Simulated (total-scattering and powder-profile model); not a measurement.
# When intensities mislead: texture in NaTi₂O₄

NaTi₂O₄ (space group Pnma, No. 62), a = 9.261 Å, b = 2.956 Å and c = 10.754 Å. The lines were simulated for Cu Kα₁ radiation, once for crystallites that point in all directions alike and once for a sample with a preferred orientation. Lines that stand closer than their width are drawn as one, and each pattern is scaled to its own strongest.

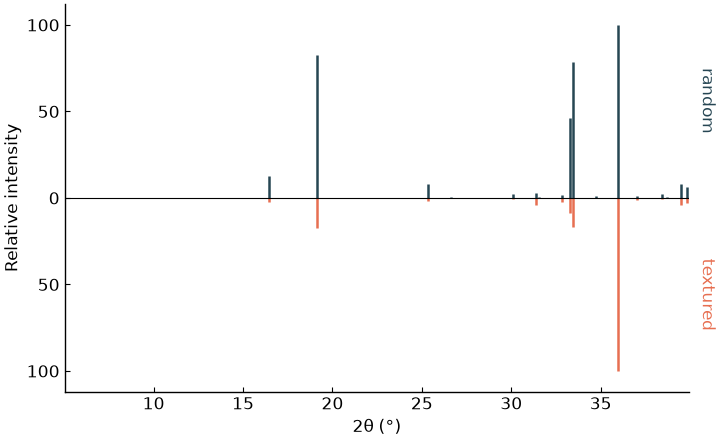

(200) and (102) at 19.1° change most, from 83 % to 17 % of the strongest peak. The texture follows the March–Dollase function with parameter 0.5, under 1: crystallites lie mostly with (110) planes parallel to the sample's surface, as plates do, and reflections of planes near to them gain. Positions don't change, so such a pattern still fits the lattice but not the intensities that the structure alone would give.
